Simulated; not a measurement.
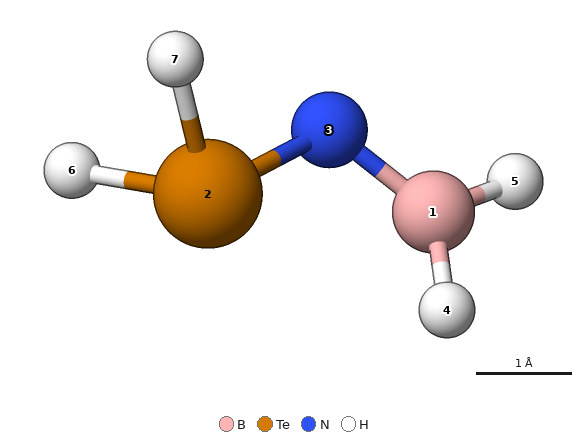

Fig. 1: The structure as given in the input (ball-and-stick view, seen at a tilt; atoms are numbered from 1 in the order of the input). Bond lengths as drawn: B–H 1.20 to 1.22 Å, B–N 1.40 Å, H–Te 1.68 Å and N–Te 1.94 Å.

## Single-point calculation of BNH4Te

System: BNH4Te.
Method: RKS r2SCAN-D4/def2-TZVPP.

The geometry comes from this level: PBE0-D4/def2-TZVP.

**Log**
```
Functional definition: r2SCAN
  name "r2SCAN"
  cite "Furness, Kaplan, Ning, Perdew & Sun, J. Phys. Chem. Lett. 11, 8208 (2020) doi:10.1021/acs.jpclett.0c02405"
  cite "Furness, Kaplan, Ning, Perdew & Sun, J. Phys. Chem. Lett. 11, 9248 (2020) doi:10.1021/acs.jpclett.0c03077"
  parent r2scan
  parameter k0 = 0.174
  parameter k1 = 0.065
  parameter a1 = 4.9479
  exchange = r2scan_x(k0 = k0, k1 = k1, a1 = a1)
  correlation = r2scan_c
946 factors; their error is unknown
mean field evaluation 1: about -9512.5705 eV, gradient 7.3e1 eV
mean field evaluation 2: about -9355.0302 eV, gradient 1.9e2 eV
mean field evaluation 4: about -9524.5242 eV, gradient 2.0e1 eV
mean field evaluation 8: about -9525.2522 eV, gradient 1.6e-1 eV
mean field evaluation 16: about -9525.1253 eV, gradient 1.7e-4 eV
mean field -9525.12528176 eV, -350.0418977429 hartree, gradient 5.3e-5 eV, S^2 0.000000; 0 other end points of the search recorded, 0 dependent functions left out
reference -9525.12529498 eV, -350.0418982287 hartree; 20, 20 occupied and 148, 148 virtual orbitals, 946 factors
Total energy: -9525.15574602 eV, -350.0430172839 hartree
```

This output came from the following input.

**Input file**
```yaml
crystal:
  periodic: [false, false, false]
  atoms:
    - {symbol: B, position_ang: [-0.836761, 0.165087, -1.038962]}
    - {symbol: Te, position_ang: [0.723851, -0.628351, 1.101123]}
    - {symbol: N, position_ang: [0.110217, 0.710887, -0.164913]}
    - {symbol: H, position_ang: [-1.228436, -0.985210, -1.018649]}
    - {symbol: H, position_ang: [-1.286985, 0.911400, -1.869970]}
    - {symbol: H, position_ang: [0.681817, 0.268637, 2.520652]}
    - {symbol: H, position_ang: [2.377467, -0.336353, 1.059115]}
basis:
  gaussian: {orbitals: def2-TZVPP}
hamiltonian: {xc: r2scan, dispersion: d4}
```

Launch command:
```bash
dft run in.yaml --threads 2 --pin off --events-out ev --progress --plain --max-ram 4352MiB
```

**Summary**

```json
{"quantity": "outcome", "value": "converged"}
{"quantity": "total energy", "value": "−9525.1557 eV"}
{"quantity": "mean-field energy", "value": "−9525.1253 eV"}
{"quantity": "dispersion energy", "value": "−0.0305 eV"}
{"quantity": "SCF solution under orbital rotations", "value": "stable"}
{"quantity": "hardware", "value": "2 threads of Arm Neoverse V2, 23 GiB of memory available, shared host"}
{"quantity": "wall time", "value": "3.5 s (CPU time 6.5 s)"}
{"quantity": "peak memory", "value": "0.18 GiB"}
```
